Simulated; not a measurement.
**Run report: C₇H₅CoO₂ (charge +4), single-point calculation**

C₇H₅CoO₂ (CoCp(CO)2), charge +4, computed with RKS r2SCAN50-d3bj/def2-mTZVPP.

Some settings of this run were made unusual or wrong on purpose. The geometry comes from this level: PBE-D4/def2-SVP.

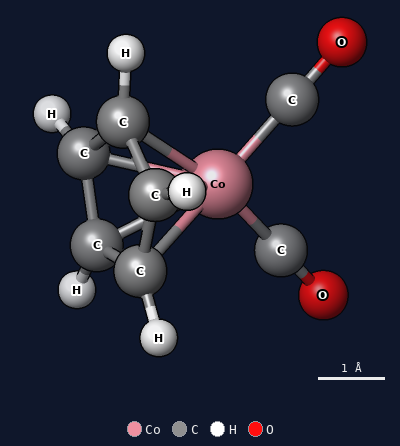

*The structure (ball-and-stick view, seen at a tilt). Sticks mark near contacts.*

**The input**
```yaml
crystal:
  periodic: [false, false, false]
  atoms:
    - {symbol: Co, position_ang: [0.005098, 0.004260, -0.709459]}
    - {symbol: C, position_ang: [1.197886, 0.092913, 0.973210]}
    - {symbol: C, position_ang: [0.453453, -1.147934, 1.006734]}
    - {symbol: C, position_ang: [-0.922707, -0.808825, 0.990532]}
    - {symbol: C, position_ang: [-1.032517, 0.643636, 0.983710]}
    - {symbol: C, position_ang: [0.277169, 1.199009, 1.014160]}
    - {symbol: H, position_ang: [2.291845, 0.175292, 0.955316]}
    - {symbol: H, position_ang: [0.880600, -2.157089, 1.008874]}
    - {symbol: H, position_ang: [-1.765462, -1.510164, 0.976970]}
    - {symbol: H, position_ang: [-1.973294, 1.207252, 0.967665]}
    - {symbol: H, position_ang: [0.538755, 2.262898, 1.026067]}
    - {symbol: C, position_ang: [1.260296, -0.021308, -1.893024]}
    - {symbol: O, position_ang: [2.112764, -0.035575, -2.686919]}
    - {symbol: C, position_ang: [-1.241173, 0.036000, -1.904381]}
    - {symbol: O, position_ang: [-2.082694, 0.059636, -2.709456]}
basis:
  gaussian: {orbitals: def2-mTZVPP}
total_charge: 4
hamiltonian: {xc: {name: r2SCAN50}, dispersion: d3bj}
scf: {omitted_lower_state_checks: [starts]}
output: {forces: true}
```

Hardware: 4 threads of Arm Neoverse V2, 23 GiB of memory available, shared host.

Run as:
```bash
dft run in.yaml --threads 4 --pin off --events-out ev --progress --plain --max-ram 4787MiB
```

**The program's output**
```
Warning: the engine holds no damping parameters fitted to this dispersion correction and functional, so the run takes those fitted to r2scan50 beside the three-body term, which d3bj leaves out (hamiltonian.dispersion, under Limitations)
Functional definition: r2SCAN50
  name "r2SCAN50"
  cite "Bursch, Neugebauer, Ehlert & Grimme, J. Chem. Phys. 156, 134105 (2022) doi:10.1063/5.0086040"
  cite "Furness, Kaplan, Ning, Perdew & Sun, J. Phys. Chem. Lett. 11, 8208 (2020) doi:10.1021/acs.jpclett.0c02405"
  cite "Furness, Kaplan, Ning, Perdew & Sun, J. Phys. Chem. Lett. 11, 9248 (2020) doi:10.1021/acs.jpclett.0c03077"
  parent r2scan
  parameter a = 0.5
  parameter k0 = 0.174
  parameter k1 = 0.065
  parameter a1 = 4.9479
  exchange = (1 - a)*r2scan_x(k0 = k0, k1 = k1, a1 = a1) + a*exact_x
  correlation = r2scan_c
these checks for a lower state are left out or cut short: starts
2254 factors; integrals over basis functions are off by at most 1.3e-3 eV
mean field evaluation 1: about -48897.6267 eV, gradient 2.7e2 eV
mean field evaluation 2: about -48346.3107 eV, gradient 5.4e2 eV
mean field evaluation 4: about -48963.5014 eV, gradient 1.2e2 eV
mean field evaluation 8: about -48981.9378 eV, gradient 1.7e1 eV
mean field evaluation 16: about -48982.5781 eV, gradient 1.3e-1 eV
mean field evaluation 32: about -48983.3744 eV, gradient 1.2e-5 eV
mean field -48983.37441350 eV, -1800.1058075724 hartree, gradient 5.2e-5 eV, S^2 0.000000; 0 other end points of the search recorded, 0 dependent functions left out
the calculation of the forces begins
reference -48983.37442032 eV, -1800.1058078230 hartree; 43, 43 occupied and 196, 196 virtual orbitals, 2254 factors
Total energy: -48983.54845951 eV, -1800.1122036455 hartree
Atom 0 at     0.005098     0.004260    -0.709459 Å, force    -0.323592    -0.260428     0.765254 eV/Å
Atom 1 at     1.197886     0.092913     0.973210 Å, force     1.471845    -0.684741    -0.060411 eV/Å
Atom 2 at     0.453453    -1.147934     1.006734 Å, force     3.364144     0.492184     2.043287 eV/Å
Atom 3 at    -0.922707    -0.808825     0.990532 Å, force    -3.543388     2.285954     0.786575 eV/Å
Atom 4 at    -1.032517     0.643636     0.983710 Å, force    -2.945155    -2.193525     0.395486 eV/Å
Atom 5 at     0.277169     1.199009     1.014160 Å, force     1.995823     0.275974     2.444367 eV/Å
Atom 6 at     2.291845     0.175292     0.955316 Å, force    -0.115170    -0.020345     0.155453 eV/Å
Atom 7 at     0.880600    -2.157089     1.008874 Å, force     0.145763    -0.182896     0.020486 eV/Å
Atom 8 at    -1.765462    -1.510164     0.976970 Å, force    -0.114755     0.010516     0.025567 eV/Å
Atom 9 at    -1.973294     1.207252     0.967665 Å, force    -0.034418    -0.052736     0.064877 eV/Å
Atom 10 at     0.538755     2.262898     1.026067 Å, force     0.096950     0.250481     0.045642 eV/Å
Atom 11 at     1.260296    -0.021308    -1.893024 Å, force    11.093776    -0.162275    -9.039496 eV/Å
Atom 12 at     2.112764    -0.035575    -2.686919 Å, force    -6.529503     0.100834     5.762512 eV/Å
Atom 13 at    -1.241173     0.036000    -1.904381 Å, force   -10.984364     0.327500    -9.259620 eV/Å
Atom 14 at    -2.082694     0.059636    -2.709456 Å, force     6.422047    -0.186497     5.850021 eV/Å
Dipole moment:    -0.021990    -0.013735     1.760840 e Å
Checks for a lower state left out: starts
```

**Outcome**

```csv
quantity,value
outcome,converged
total energy,−48983.5485 eV
mean-field energy,−48983.3744 eV
dispersion energy,−0.1740 eV
SCF solution under orbital rotations,stable
largest force (length of the vector),14.370 eV/Å
wall time,29 s (CPU time 1.8 min)
peak memory,0.95 GiB
```

**What went wrong**

This input holds a deliberate fault: charge. The program still converged, but the numbers can't be taken as results for the intended system. Warnings of the run: the dispersion correction has no parameters fitted for this combination and takes those fitted for R2SCAN50 with other terms.
